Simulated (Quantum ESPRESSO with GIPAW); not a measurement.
# Reading a static ¹³C powder pattern: KCHO₂

KCHO₂, orthorhombic, space group Cmcm (No. 63). GIPAW with PBEsol, as programmed for Quantum ESPRESSO, gave the shielding tensors, after the atoms had been relaxed in the given cell. The plot shows what the C site would give in a powder that doesn't spin, from the shielding tensor alone; couplings to other nuclei are left out, and 2.7 ppm of broadening is added. No reference line is used, so all values count from the isotropic shift.

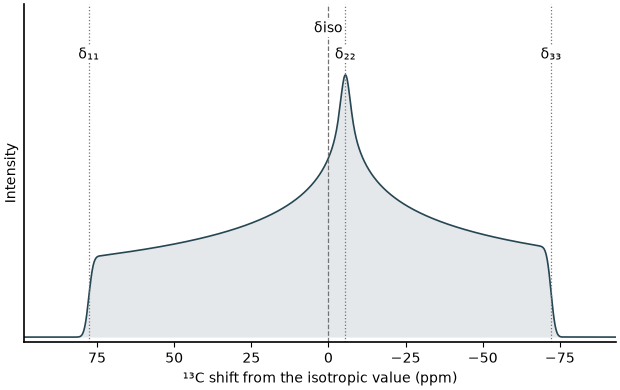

Each C atom has two O and one H at 1.12 to 1.27 Å. The pattern begins at δ₁₁ = 77.7 ppm, peaks at δ₂₂ = −5.5 ppm and ends at δ₃₃ = −72.2 ppm: the shifts with the field along each of the tensor's own axes. The span is 149.9 ppm. Fast spinning at the magic angle would gather all this into one line at zero, the mean of the three. The most shielded direction (δ₃₃) stands at right angles to the plane of the three H and O neighbours. The run says nothing on whether this crystal structure is the stable one.

Values given without a source come from calculations.

Measured cost of this study's runs, whether or not they are used above (PBEsol, KHCO2, 10 atoms, k-mesh 4×4×3, cutoff 55 Ry), all on 4 MPI ranks of Intel Xeon Platinum 8259CL at 2.50GHz (Skylake/Cascade Lake), shared host:

| program | run | wall time |
| --- | --- | --- |
| Quantum ESPRESSO's pw.x | SCF | 2.4 min |
| Quantum ESPRESSO's gipaw.x | NMR shieldings | 10 min |

Each time is that of one step. Some steps read the files of earlier runs, which need not all be listed here.

[This study's Quantum ESPRESSO runs used a patched development version (8.0dev).]
